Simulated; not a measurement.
# CaF₂: phonon dispersion

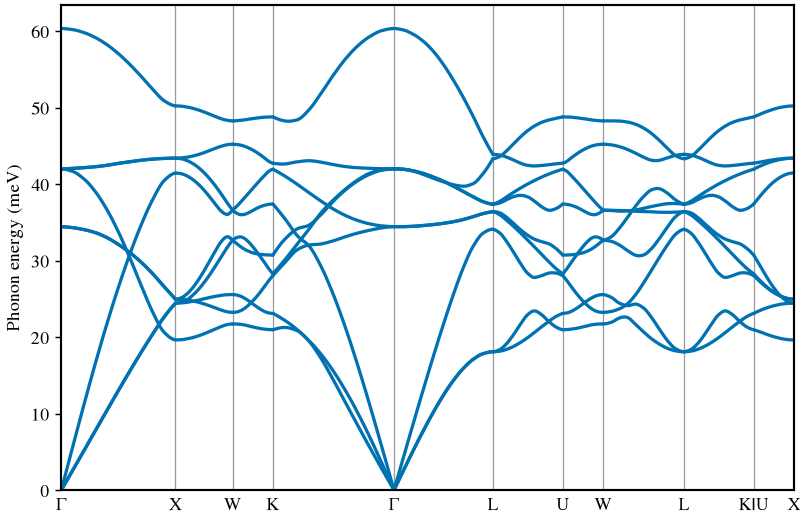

Fluorite (CaF₂, space group Fm3̄m, No. 225), with a = 5.326 Å. The plot shows phonons computed with LDA from displaced atoms in supercells that cover an 8 × 8 × 8 mesh of wavevectors (a plane-wave cutoff of 420 eV and 8 × 8 × 8 k-points for the unit cell), at the computed lattice constants.

With three atoms in the primitive cell there are nine branches, three of them acoustic. The slopes of the acoustic branches next to Γ give speeds of sound towards X of 3.4 km/s for the two transverse waves and 7.3 km/s for the longitudinal one. Along Γ–L, for example, the two lowest branches coincide: they are the transverse acoustic pair, which reaches 18.1 meV at L. The zero-point energy comes to 50 meV per atom. Close to Γ the long-range electric field of the longitudinal optical vibrations matters: towards X the highest mode starts at 60.4 meV, while without that field no zone-centre mode would lie above 42.0 meV.

Measured cost: 12 min on 1 × NVIDIA GB200 (shared by up to 2 runs) with 18 threads of Arm Neoverse V2, shared host (finite-displacement phonons and thermal conductivity, LDA, CaF2, 3 atoms in the unit cell, k-mesh 8×8×8, cutoff 420 eV, q-mesh 8×8×8, third-order supercell 4×4×4, dense mesh 21×21×21).
